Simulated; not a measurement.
## V_C (+1) in a 96-atom cell of SiC (F-43m)

How does the lattice of SiC (F-43m) respond to V_C at charge +1, and which states lie at the filling edge? The model is a cell of 96 host atoms with 1 C taken out.

Program: an electronic-structure code. Level of theory: plane-wave PAW DFT, r2SCAN; relaxation and single points of a defect supercell at fixed charge in a uniform background. Results are calculated unless marked as measured.

## Step 1: The starting structure

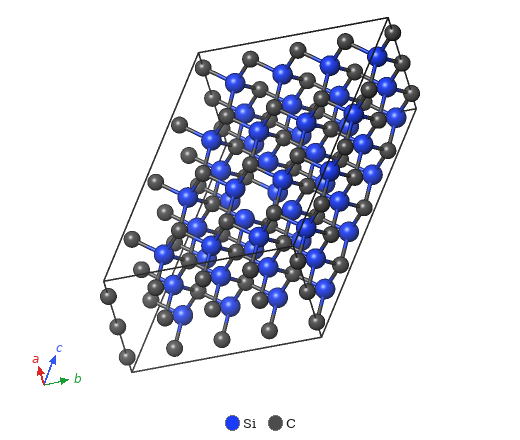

The starting structure, seen from a free direction (silicon blue, carbon dark grey). Bonds to atoms that aren't drawn are left out. Some periodic images of atoms are drawn too.

The cell holds 95 atoms: 48 Si and 47 C. Its edges and angles: a = 9.242 Å, b = 12.322 Å, c = 12.322 Å, α = 60.0°, β = 60.0°, γ = 60.0°. It derives from SiC (space group F-43m). Nearest the centre at fractional (0.417, 0.562, 0.562): Si84 at 1.89 Å, Si54 at 1.89 Å, Si60 at 1.89 Å, Si53 at 1.89 Å, C77 at 3.08 Å, C85 at 3.08 Å, C48 at 3.08 Å, C46 at 3.08 Å. The cell carries charge +1.

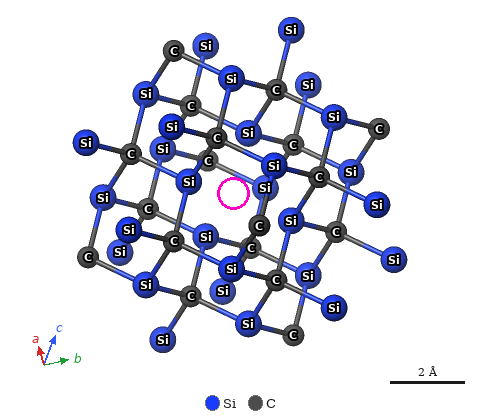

The atoms within 5 Å of the centre. A ring marks the centre wherever it is empty.

Known beforehand: the electronic dielectric constant, 7.06, and the static one, 10.43, computed on the host (DFPT, PBEsol, on the r2SCAN cell), and a cell off the functional's own equilibrium shifts the ionic part.

The cell's shortest repeat is 9.2 Å.

The run is spin-polarised, with the moment locked to 1 μB.

## Step 2: Relaxation, r2SCAN

Each atom starts 0.05 Å or so off its site in a random direction: a symmetric start keeps its symmetry, and would miss off-centre moves and Jahn–Teller distortions. Forces are taken at one point at (¼, ¼, ¼). The cell holds 1 electron fewer than the neutral one, with a uniform background that keeps it neutral on the whole. The electron count is odd, so at least one spin is unpaired; this run locks the moment at 1 μB.

The input, qp1_M1.relax/input.yaml:

```yaml
crystal:
  lattice:
    - [0.0, 2.17829624, 2.17829624]
    - [2.17829624, 0.0, 2.17829624]
    - [2.17829624, 2.17829624, 0.0]
  atoms:
    - { symbol: Si, position: [0.0, 0.0, 0.0] }
    - { symbol: C, position: [0.25, 0.25, 0.25] }
  supercell: [3, 4, 4]
  defects: [{ vacancy: 53 }]
total_charge: 1
basis:
  ecutwfc: 500
  xc_grid: 2
hamiltonian:
  xc: r2scan
  pseudopotentials: { kind: paw, paw: { folder: soft_1 } }
kpoints:
  mp_grid: { grid: [1, 1, 1], shift: [0.25, 0.25, 0.25] }
magnetization:
  spin_polarized: true
  initial_magnetization: 1
  spin_locking: { lock_magnetization: hard }
scf:
  occupations: { method: fixed }
  max_iter: 100
output:
  forces: true
  charged_corrections: { epsilon: 7.06, static_epsilon: 10.43 }
relax:
  f_tol: 0.02
  max_steps: 80
  random_displacement: { amplitude: 0.05, seed: 7933 }
checkpoint:
  write: "../qp1_M1.relax.run"
  compress: false
  write_wavefunctions: true
  write_every: 100000
```

The run is started by

```
$ dft run input.yaml --threads 4 --pin off --max-ram 15073MiB --backend cpu --events-out ev --progress --plain --runs-dir out
```

Numbers of over 12 decimals in the logs are rounded to 6 here.

Log:

```text
[... repeated set-up lines and file paths are left out, and long positions are rounded to six places ...]
Warning: This run holds its total moment fixed (magnetization.spin_locking.lock_magnetization: hard) and mixes its density by anderson or broyden (scf.mixing.algorithm, typed or taken by auto). [...]
Engine: dft, aarch64-unknown-linux-gnu
Pseudopotentials: kind: paw
Pseudopotential: Si, paw, valence charge 4, recommended cutoff 500 eV (meta_gga), soft_1/Si.paw
Pseudopotential: C, paw, valence charge 4, recommended cutoff 500 eV (meta_gga), soft_1/C.paw
Functional definition: r2SCAN
  parameter k0 = 0.174
  parameter k1 = 0.065
  parameter a1 = 4.9479
  exchange = r2scan_x(k0 = k0, k1 = k1, a1 = a1)
  correlation = r2scan_c
Crystal: 95 atoms, lattice volume = 992.252 Å³
Basis set: ecut = 500 eV, 25191 PW (Γ), exchange–correlation on 144×180×180 points (8 copies of the dense FFT grid, shifted against one another)
Bands: 285, of which v1, the nominal top of the filled ones, is band 190 counted from 1 (189 counted from 0)
Symmetry: 1 space group operations
k-points: 1
Non-local potential: Si, projectors of the file, l = 0: 2, l = 1: 2, l = 2: 1
Non-local potential: C, projectors of the file, l = 0: 2, l = 1: 2, l = 2: 1
PAW form: soft (Blöchl's): semilocal exchange-correlation on the pseudo side does not see the compensation charge
PAW frozen core: Si, regenerated for the run's functional (the file was generated under x = pbe(κ = 0.804, μ = 0.219515), c = pbe(β = 0.066725))
PAW frozen core: C, regenerated for the run's functional (the file was generated under x = pbe(κ = 0.804, μ = 0.219515), c = pbe(β = 0.066725))
PAW one-centre angular grid: Si, 302 points (default); XC on 160 Gauss nodes
PAW one-centre angular grid: C, 302 points (default); XC on 219 of its mesh's 2255 points in the sphere
Initial density: superposition of atomic densities (chi_scale 0.1, normalization cell)
Starting moments: Σ|m| = 1 μB on 95 of 95 sites
Initial wavefunctions: pseudopotential atomic-orbital guess
Functional: x = r2scan, c = r2scan; τ floored in thin density (d = 2e-4 eV/Å³)
SCF iter   1: F=—  HF=-42603.379380 eV  |F-HF|=—  |Δ(HF+E_count)|=         —  Δρ=7.31e-2 (↑7.24e-2 ↓7.31e-2)  dr2=2.71e2  dr2_τ=6.70e0  dr2_m=2.91e-3  M=1.000 μB ∫|m|=1.001 μB  β_m=1.20  ethr=3.10e-3  ⟨swp⟩=5.0  Hψ=1958  notcnv=0  defer=184
preconditioner: auto → Resta (q_TF=auto, 2.324 Å⁻¹)  ε∞=3.8  [insulator: Δε(μ)=0.340 eV  Ē_g=13.616 eV  n_scr=206 (ndim 8)  ℏωp=22.9 eV  f_vac=0.000  ε∞_Penn≈3.8]
spin=Collinear: Resta preconditioning applied to the charge; magnetization (m = ρ↑ − ρ↓) channel mixes plain (no charge-response kernel on spin).
SCF iter   2: F=—  HF=-42550.042496 eV  |F-HF|=—  |Δ(HF+E_count)|=    5.33e1  Δρ=4.21e-2 (↑4.21e-2 ↓4.20e-2)  dr2=8.61e1  dr2_τ=3.57e-1  dr2_m=1.70e-2  M=1.000 μB ∫|m|=1.109 μB  β_m=1.20  ethr=3.10e-3  ⟨swp⟩=3.0  Hψ=979  notcnv=0  defer=184  κ⁻¹=1.0e0(r=1)
SCF iter   3: F=—  HF=-42533.778803 eV  |F-HF|=—  |Δ(HF+E_count)|=    1.63e1  Δρ=1.61e-2 (↑1.60e-2 ↓1.61e-2)  dr2=7.53e0  dr2_τ=3.18e-2  dr2_m=3.75e-3  M=1.000 μB ∫|m|=1.382 μB  β_m=1.20  ethr=3.10e-3  ⟨swp⟩=3.5  Hψ=882  notcnv=0  defer=186  κ⁻¹=5.9e-2(r=2)
SCF iter   4: F=—  HF=-42534.458264 eV  |F-HF|=—  |Δ(HF+E_count)|=   6.79e-1  Δρ=1.06e-2 (↑1.05e-2 ↓1.06e-2)  dr2=2.64e0  dr2_τ=1.33e-2  dr2_m=7.98e-4  M=1.000 μB ∫|m|=1.313 μB  β_m=1.20  ethr=1.99e-3  ⟨swp⟩=3.0  Hψ=879  notcnv=0  defer=187  κ⁻¹=4.4e-3(r=3)
SCF iter   5: F=—  HF=-42534.893154 eV  |F-HF|=—  |Δ(HF+E_count)|=   4.35e-1  Δρ=1.66e-3 (↑1.66e-3 ↓1.62e-3)  dr2=1.10e-1  dr2_τ=5.71e-4  dr2_m=1.20e-3  M=1.000 μB ∫|m|=1.229 μB  β_m=1.20  ethr=6.98e-4  ⟨swp⟩=4.0  Hψ=729  notcnv=0  defer=186  κ⁻¹=2.1e-4(r=4)
SCF iter   6: F=—  HF=-42534.913425 eV  |F-HF|=—  |Δ(HF+E_count)|=   2.03e-2  Δρ=7.99e-4 (↑7.54e-4 ↓7.99e-4)  dr2=2.13e-2  dr2_τ=1.14e-4  dr2_m=2.07e-4  M=1.000 μB ∫|m|=1.189 μB  β_m=1.20  ethr=2.91e-5  ⟨swp⟩=3.0  Hψ=779  notcnv=0  defer=187  κ⁻¹=1.0e-4(r=5)
SCF iter   7: F=—  HF=-42534.915967 eV  |F-HF|=—  |Δ(HF+E_count)|=   2.54e-3  Δρ=4.01e-4 (↑3.86e-4 ↓4.01e-4)  dr2=3.29e-3  dr2_τ=2.72e-5  dr2_m=6.19e-5  M=1.000 μB ∫|m|=1.188 μB  β_m=1.20  ethr=5.61e-6  ⟨swp⟩=3.0  Hψ=681  notcnv=0  defer=187  κ⁻¹=1.2e-5(r=6)
SCF iter   8: F=—  HF=-42534.916533 eV  |F-HF|=—  |Δ(HF+E_count)|=   5.66e-4  Δρ=2.41e-4 (↑2.41e-4 ↓2.35e-4)  dr2=1.27e-3  dr2_τ=8.67e-6  dr2_m=1.36e-5  M=1.000 μB ∫|m|=1.178 μB  β_m=1.20  ethr=8.67e-7  ⟨swp⟩=3.0  Hψ=771  notcnv=0  defer=187  κ⁻¹=3.8e-6(r=7)
SCF iter   9: F=—  HF=-42534.917127 eV  |F-HF|=—  |Δ(HF+E_count)|=   5.94e-4  Δρ=1.02e-4 (↑1.02e-4 ↓8.54e-5)  dr2=3.18e-4  dr2_τ=1.12e-6  dr2_m=6.39e-6  M=1.000 μB ∫|m|=1.180 μB  β_m=1.20  ethr=3.34e-7  ⟨swp⟩=3.0  Hψ=773  notcnv=0  defer=187  κ⁻¹=5.8e-7(r=8)
SCF iter  10: F=—  HF=-42534.917183 eV  |F-HF|=—  |Δ(HF+E_count)|=   5.63e-5  Δρ=4.94e-5 (↑4.47e-5 ↓4.94e-5)  dr2=9.66e-5  dr2_τ=2.00e-7  dr2_m=1.09e-6  M=1.000 μB ∫|m|=1.180 μB  β_m=1.20  ethr=8.40e-8  ⟨swp⟩=2.5  Hψ=769  notcnv=0  defer=187  κ⁻¹=5.1e-7(r=8)
SCF iter  11: F=—  HF=-42534.917188 eV  |F-HF|=—  |Δ(HF+E_count)|=   4.79e-6  Δρ=2.16e-5 (↑1.78e-5 ↓2.16e-5)  dr2=1.17e-5  dr2_τ=7.83e-8  dr2_m=1.50e-6  M=1.000 μB ∫|m|=1.179 μB  β_m=1.20  ethr=2.55e-8  ⟨swp⟩=2.5  Hψ=672  notcnv=0  defer=187  κ⁻¹=2.5e-6(r=8)
SCF iter  12: F=—  HF=-42534.917205 eV  |F-HF|=—  |Δ(HF+E_count)|=   1.64e-5  Δρ=1.39e-5 (↑1.39e-5 ↓1.11e-5)  dr2=6.91e-6  dr2_τ=2.08e-8  dr2_m=5.63e-7  M=1.000 μB ∫|m|=1.179 μB  β_m=1.20  ethr=2.64e-9  ⟨swp⟩=4.5  Hψ=1621  notcnv=0  κ⁻¹=7.0e-7(r=8)
SCF iter  13: F=—  HF=-42534.917211 eV  |F-HF|=—  |Δ(HF+E_count)|=   6.18e-6  Δρ=8.12e-6 (↑8.12e-6 ↓6.62e-6)  dr2=2.21e-6  dr2_τ=8.19e-9  dr2_m=1.42e-7  M=1.000 μB ∫|m|=1.179 μB  β_m=1.20  ethr=1.82e-9  ⟨swp⟩=4.5  Hψ=1621  notcnv=0  κ⁻¹=9.5e-6(r=8)
SCF iter  14: F=-42534.917212 eV  HF=-42534.917212 eV  |F-HF|=1.15e-7  |Δ(HF+E_count)|=   1.51e-6  Δρ=3.63e-6 (↑3.63e-6 ↓3.47e-6)  dr2=4.25e-7  dr2_τ=2.12e-9  dr2_m=9.84e-9  M=1.000 μB ∫|m|=1.179 μB  ethr=5.83e-10  ⟨swp⟩=4.0  Hψ=1616  notcnv=0
SCF 1 converged in 14 iterations: F = -42534.917212 eV  dr2 = 4.25e-7
  greatest PAW one-centre occupation: 0.668 electrons in one spin orbital (limit 2), on the C atom at site 21 (counted from 0), in its partial waves of l = 0
relax step   1: F+E_penalty+E_count = -42534.91721211 eV  Δ(F+E_penalty+E_count) = +0.000e0 eV  max|allowed force component| = 2.228e0 eV/Å  Δτ_max = 0.0000 Å  (14 SCF iters, dr2 threshold 1.00e-5 eV, accepted)
[... the SCF cycles and remarks between the steps are left out from here to the last step ...]
[...]
SCF iter   3: F=—  HF=-42538.131142 eV  |F-HF|=—  |Δ(HF+E_count)|=   3.00e-4  Δρ=8.92e-5 (↑8.92e-5 ↓8.87e-5)  dr2=2.74e-4  dr2_τ=6.62e-7  dr2_m=2.16e-7  M=1.000 μB ∫|m|=1.201 μB  β_m=1.20  ethr=4.24e-7  ⟨swp⟩=2.0  Hψ=664  notcnv=0  defer=186  κ⁻¹=2.7e-1(r=2)
SCF iter   4: F=—  HF=-42538.131126 eV  |F-HF|=—  |Δ(HF+E_count)|=   1.56e-5  Δρ=3.91e-5 (↑3.59e-5 ↓3.91e-5)  dr2=4.56e-5  dr2_τ=1.56e-7  dr2_m=1.62e-7  M=1.000 μB ∫|m|=1.201 μB  β_m=1.20  ethr=7.22e-8  ⟨swp⟩=2.0  Hψ=675  notcnv=0  defer=182  κ⁻¹=1.1e-2(r=3)
SCF iter   5: F=—  HF=-42538.130388 eV  |F-HF|=—  |Δ(HF+E_count)|=   7.38e-4  Δρ=1.31e-5 (↑1.31e-5 ↓1.31e-5)  dr2=4.93e-6  dr2_τ=2.21e-8  dr2_m=9.45e-8  M=1.000 μB ∫|m|=1.201 μB  β_m=1.20  ethr=1.20e-8  ⟨swp⟩=2.0  Hψ=737  notcnv=0  defer=180  κ⁻¹=6.4e-4(r=4)
SCF iter   6: F=—  HF=-42538.130390 eV  |F-HF|=—  |Δ(HF+E_count)|=   1.77e-6  Δρ=7.22e-6 (↑7.22e-6 ↓7.02e-6)  dr2=1.67e-6  dr2_τ=5.52e-9  dr2_m=1.39e-8  M=1.000 μB ∫|m|=1.201 μB  β_m=1.20  ethr=1.30e-9  ⟨swp⟩=3.0  Hψ=720  notcnv=0  defer=180  κ⁻¹=3.7e-4(r=5)
SCF iter   7: F=—  HF=-42538.130390 eV  |F-HF|=—  |Δ(HF+E_count)|=   4.70e-7  Δρ=2.66e-6 (↑2.02e-6 ↓2.66e-6)  dr2=1.57e-7  dr2_τ=7.59e-10  dr2_m=9.30e-9  M=1.000 μB ∫|m|=1.201 μB  β_m=1.20  ethr=4.41e-10  ⟨swp⟩=2.5  Hψ=772  notcnv=0  defer=180  κ⁻¹=6.6e-5(r=6)
SCF iter   8: F=—  HF=-42538.130391 eV  |F-HF|=—  |Δ(HF+E_count)|=   1.36e-7  Δρ=1.24e-6 (↑1.24e-6 ↓1.24e-6)  dr2=4.36e-8  dr2_τ=2.13e-10  dr2_m=2.18e-9  M=1.000 μB ∫|m|=1.201 μB  β_m=1.20  ethr=2.64e-11  ⟨swp⟩=4.5  Hψ=1621  notcnv=0  κ⁻¹=1.9e-5(r=7)
SCF iter   9: F=-42538.130391 eV  HF=-42538.130391 eV  |F-HF|=3.21e-9  |Δ(HF+E_count)|=   3.19e-8  Δρ=7.57e-7 (↑7.57e-7 ↓6.66e-7)  dr2=1.80e-8  dr2_τ=6.51e-11  dr2_m=3.63e-10  M=1.000 μB ∫|m|=1.201 μB  ethr=1.15e-11  ⟨swp⟩=4.0  Hψ=1604  notcnv=0
SCF 14 converged in 9 iterations: F = -42538.130391 eV  dr2 = 1.80e-8
relax step  14: F+E_penalty+E_count = -42538.13039056 eV  Δ(F+E_penalty+E_count) = -1.466e-3 eV  max|allowed force component| = 1.362e-2 eV/Å  Δτ_max = 0.0091 Å  (9 SCF iters, accepted)
NSCF: frozen V_eff on 1 k-points
the band table was solved once a step of the walk had ended and its energy, with any forces and stress, was formed, with the checks that follow a solve (3022 applications of the Hamiltonian). They found nothing against the state; [...]
iter 1 solved again at ethr=4.75e-12 eV; its pass at ethr=3.10e-3 eV (dr2=1.80e-8 eV) is discarded
SCF iter   1: F=—  HF=-42538.130391 eV  |F-HF|=—  |Δ(HF+E_count)|=         —  Δρ=7.57e-7 (↑7.57e-7 ↓6.66e-7)  dr2=1.80e-8  dr2_τ=6.50e-11  dr2_m=3.64e-10  M=1.000 μB ∫|m|=1.201 μB  β_m=1.20  ethr=4.75e-12  ⟨swp⟩=1.0  Hψ=1584  notcnv=0
SCF iter   2: F=-42538.130391 eV  HF=-42538.130391 eV  |F-HF|=2.55e-9  |Δ(HF+E_count)|=   4.47e-9  Δρ=5.49e-7 (↑5.49e-7 ↓4.96e-7)  dr2=9.90e-9  dr2_τ=3.45e-11  dr2_m=8.72e-11  M=1.000 μB ∫|m|=1.201 μB  ethr=4.75e-12  ⟨swp⟩=3.0  Hψ=1231  notcnv=0
SCF 15 converged in 2 iterations: F = -42538.130391 eV  dr2 = 9.90e-9
NSCF: frozen V_eff on 1 k-points
the band table was solved once a step of the walk had ended and its energy, with any forces and stress, was formed, with the checks that follow a solve (1815 applications of the Hamiltonian). They found nothing against the state; [...]
SCF converged after 2 iterations
Stability not checked: this state was not tested for a lower state beside it, because the mixer in use, unlike msr1, does not test its closes by its own steps (another_mixer; see scf.mixing.algorithm and scf.lower_state_search)
Magnetization: 1.0000 μB (190.0000 up, 189.0000 down)
Absolute magnetization: 1.2058 μB (∫|ρ↑−ρ↓|, with the PAW one-centre terms)
Spin contamination: 0.0112 ħ² per cell (⟨S²⟩ above its minimum at these occupations)
Per-site moments (μB) at R_I (Å): [(7.692582679039531e-6, 0.777781), (0.000120456, 0.776786), (3.384146141202116e-5, 0.776786), [... 92 left out ...]
Free energy (F): -42538.130391 eV
Harris-Foulkes:  -42538.130391 eV  (|F-HF|=2.55e-9)
Internal energy: -42538.130391 eV  (E = F + TS)
E sigma→0 (E₀):  -42538.130391 eV
Fermi energy:    10.720690 (↑ 10.720690, ↓ 9.176996) eV
--- Per-component energies (eV) ---
  E_band       = 1181.378873
  E_kinetic    = 6306.356741
  E_local      = -4653.253714  (includes V_loc(G=0)·N_el)
  E_nonlocal   = 2083.702577
  E_hartree    = 1597.909872
  E_xc         = -4806.632018
  E_vxc        = -5568.700210  (∫ρ·V_xc dr)
  E_paw        = -29653.327369  (= ΣΔE_a)
  E_vpaw       = -441.156784  (= ΣTr[D̂ρ^β])
  E_aug_tail   = 0.000698  (compensation charges beyond the density's cutoff)
  E_vtau       = 258.609814  (kinetic-family band-sum trace: ∫τ·v_τ [+ j·A + Jᵃ·Aᵃ] dr)
  E_ewald      = -13408.054017
  E_core_change = -4.833161  (= ΣΔE_core)
  E_smearing   = -0.000000  (= −TS)
  E_closure    = -0.000000  (closes the sum)
  E_deformation_potential = 17.954959  (in the stress; not in F)
  Σ components = -42538.130391   (vs F -42538.130391, Δ=0.00e0)
--- Forces (eV/Å), atoms counted from 1 ---
  atom   1  Si    -0.00130428    -0.00180821    -0.00158916
  atom   2  C      0.00125446    -0.00063787    -0.00031601
  [... 43 atoms left out ...]
  atom  46  C      0.00000180    -0.00120894    -0.00879727
  [... 5 atoms left out ...]
  atom  52  C     -0.00190844    -0.00908408    -0.00200800
  atom  53  Si    -0.00600024     0.00753187     0.00243664
  atom  54  Si     0.00169318     0.00362454     0.00065127
  [... 4 atoms left out ...]
  atom  59  C     -0.00087027    -0.00098673    -0.00468565
  atom  60  Si     0.00493745    -0.00691776     0.01343328
  [... 16 atoms left out ...]
  atom  77  C     -0.00030534    -0.00283247    -0.00419923
  [... 5 atoms left out ...]
  atom  83  C      0.00354353    -0.00397458    -0.00328034
  atom  84  Si    -0.00500760    -0.00294898     0.00189148
  atom  85  C      0.00999645    -0.00595806    -0.00041227
  [... 10 atoms left out ...]
  max |Σ_I F_I| component: 1.70e-2 eV/Å
--- Charged-cell corrections in eV (Makov–Payne, q = +1.000 e, ε = 10.430) ---
  F (periodic)     = -42538.130391  (uncorrected; the corrections below are reported, never added to it)
  E_corr1          = +0.197178  (monopole, q²α_M/2εL)
  F Makov-Payne    = -42537.933213  (F + E_corr1; no measured alignment; for a localised charge, not one spread in a band: unchecked)
  no potential alignment in this run, which stands beside a crystal: run the host's input off dft write-host-input, and read the two finished runs by dft place-levels (neither reads a slab, a wire or a sheet, whose cell leaves a vacuum)
--- Band table (eV) ---
  k-point 0 ↑: bands = ["-6.7633", "-5.9435", "-5.7008", "-5.6587", [... 277 left out ...] "17.8711", "17.8875", "17.9187", "17.9378"]
  k-point 0 ↓: bands = ["-6.7523", "-5.9333", "-5.6900", "-5.6454", [... 277 left out ...] "17.8800", "17.9009", "17.9288", "17.9526"]
--- Relaxed structure (14 steps of the walk, 10 accepted, 0 SCFs on fresh bases) ---
  F+E_penalty+E_count = -42538.13039056 eV   max|allowed force component| = 1.362e-2 eV/Å
  atoms:
    - { symbol: Si, position: [-6.0262693978967527e-5, 7.46636675438144e-5, 4.153929937614139e-5] }
    - { symbol: C, position: [0.083148, 0.062642, 0.062604] }
    [... 43 atoms left out ...]
    - { symbol: C, position: [0.419119, 0.310232, 0.562572] }
    [... 5 atoms left out ...]
    - { symbol: C, position: [0.419111, 0.562616, 0.310184] }
    - { symbol: Si, position: [0.341774, 0.494685, 0.494615] }
    - { symbol: Si, position: [0.325705, 0.505832, 0.754697] }
    [... 4 atoms left out ...]
    - { symbol: C, position: [0.416406, 0.808112, 0.317199] }
    - { symbol: Si, position: [0.325787, 0.754554, 0.505869] }
    [... 16 atoms left out ...]
    - { symbol: C, position: [0.751336, 0.309776, 0.562501] }
    [... 5 atoms left out ...]
    - { symbol: C, position: [0.751378, 0.562524, 0.309712] }
    - { symbol: Si, position: [0.673853, 0.494214, 0.494172] }
    - { symbol: C, position: [0.745639, 0.562063, 0.562053] }
    [... 10 atoms left out ...]
```

The job ended after 11 min (4 threads of Arm Neoverse V2, shared host; peak memory 4.3 GiB; 43 min of CPU time).

Step by step:

```csv
step,energy less that of the first step (eV),largest force component (eV/Å)
1,0.0000,2.2280
2,-2.3668,1.1633
3,-3.1298,0.1567
4,-3.0167,0.9067
5,-3.1374,0.0808
6,-3.1401,0.1061
7,-3.1432,0.3023
8,-3.1511,0.2087
9,-3.1936,0.1504
10,-2.9680,1.3615
11,-3.1395,0.6693
12,-3.2117,0.0591
13,-3.2099,0.1263
14,-3.2132,0.0136
```

Relaxation steps 4, 10, 11, 13 were tried and not accepted.

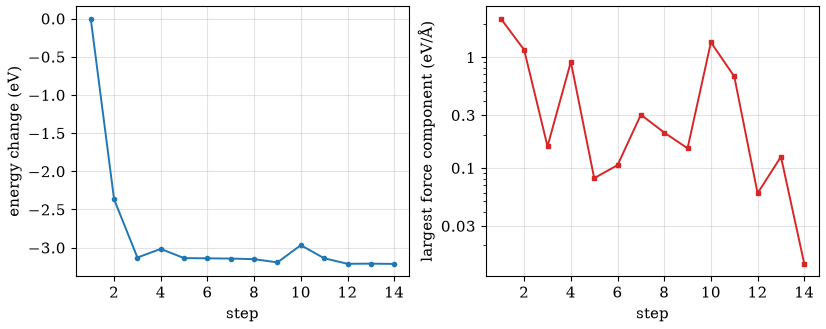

Energy and largest force along the relaxation.

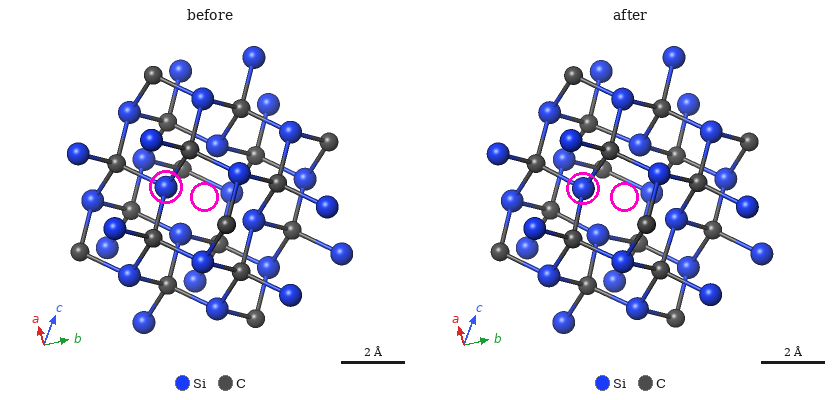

Before and after: the atoms that start within 5 Å of the centre. Si84, which moves most, is ringed if it is among them. A ring with no atom in it marks the empty centre.

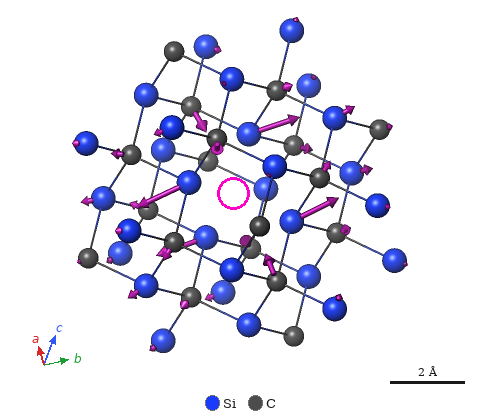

Displacements in the relaxation from the typed sites near the centre, exaggerated; the longest in the cell stands for 0.10 Å. A ring marks the centre wherever it is empty.

The atoms that moved most (Å, from the sites as typed, ahead of the random displacement):

```csv
atom,dx,dy,dz,length
Si84,-0.100,-0.003,-0.003,0.100
Si53,-0.092,0.009,0.009,0.093
Si54,0.093,-0.008,0.001,0.093
Si60,0.092,0.002,-0.009,0.092
C59,0.004,0.040,-0.040,0.056
C48,0.004,-0.040,0.039,0.056
C22,-0.006,0.032,0.032,0.046
C85,-0.007,-0.032,-0.032,0.046
```

The largest force component ends at 0.0136 eV/Å, within the tolerance of 0.02 eV/Å. The energy fell by 3.21 eV, counted from the randomly displaced start.

Neighbours of the ideal centre at the end:

```csv
atom,distance (Å)
Si53,1.932
Si60,1.934
Si54,1.935
Si84,1.943
C48,3.024
C59,3.025
C85,3.035
C22,3.035
```

[end of part 1 of 2]

[Logs are printed without paths, hosts, clocks, repeated set-up lines and the standing remarks that a program may print on its own settings, such as how far it seeks lower states.]

[Hosts, paths, dates, database ids (printed as entryN), source tags and the programs' standing remarks are cut or masked in the printed files.]

[A defect's name tells the site on which it was built; relaxed atoms can leave that site.]

[For some hosts the program warned that the k-mesh of the response run may be too coarse for force constants and the static dielectric constant; such warnings are not shown here.]
